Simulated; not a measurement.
# Atoms in ScCu₂

ScCu₂ in the tetragonal space group I4/mmm; a = 3.270 Å and c = 8.322 Å. The picture shows the structure after relaxing cell and atoms with r²SCAN.

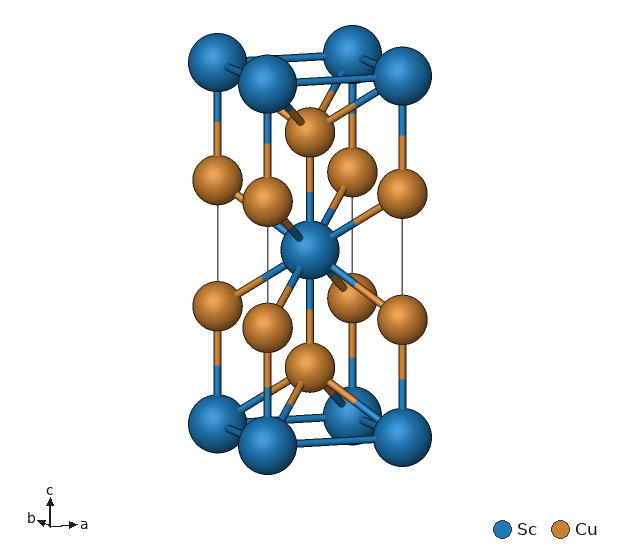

Around each Sc lie ten Cu and four Sc, ten at 2.71–2.73 Å and four at 3.27 Å. Around each Cu lie five Sc, 2.71–2.73 Å away.

With 2 formula units in a cell of 89.0 Å³ the density is 6.42 g/cm³. The run says nothing on whether this crystal structure is the stable one.

The run (cell relaxation, r2SCAN, ScCu2, 3 atoms, k-mesh 16×16×16, cutoff 500 eV) took 3.9 min on 1 thread of Arm Neoverse V1, shared host.
